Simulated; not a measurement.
# MgI₂: simulated valence spectra at two photon energies

MgI₂ (space group P3̄m1, No. 164); a = 4.140 Å and c = 6.880 Å. Calculated with the PBE functional (a plane-wave cutoff of 420 eV and 12 × 12 × 4 k-points); the density of states was taken on 12 × 12 × 6 k-points. Each shell's density of states is weighted with its atomic cross section and its angular factor (linearly polarised light, analyser at 0°) and broadened (Gaussian of 0.15 eV, Lorentzian of 0.2 eV).

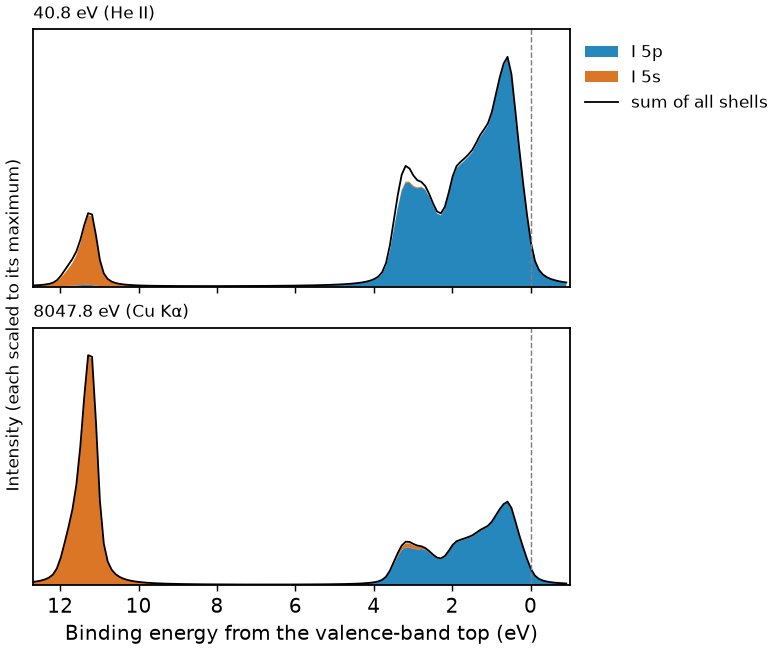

At 40.8 eV the plotted intensity is mostly I 5p (88 %). At 8047.8 eV the plotted intensity is a mix of I 5p (52 %) and I 5s (48 %). The share of I 5s grows the most on going to the higher photon energy. Between 40.8 and 8047.8 eV the cross section per electron falls by a factor of 11000 for I 5p and of 1300 for I 5s.

The levels are Kohn–Sham ones, so measured peaks can lie elsewhere, and satellites and background are missing. Spin–orbit coupling is left out; with I it would split and shift some states.

The run (SCF, fields at the nuclei and DOS, PBE, MgI2, 3 atoms, k-mesh 12×12×4, cutoff 420 eV, dense mesh 12×12×6) took 6.1 s on 4 threads of Intel Xeon Platinum 8488C (Sapphire Rapids), shared host.
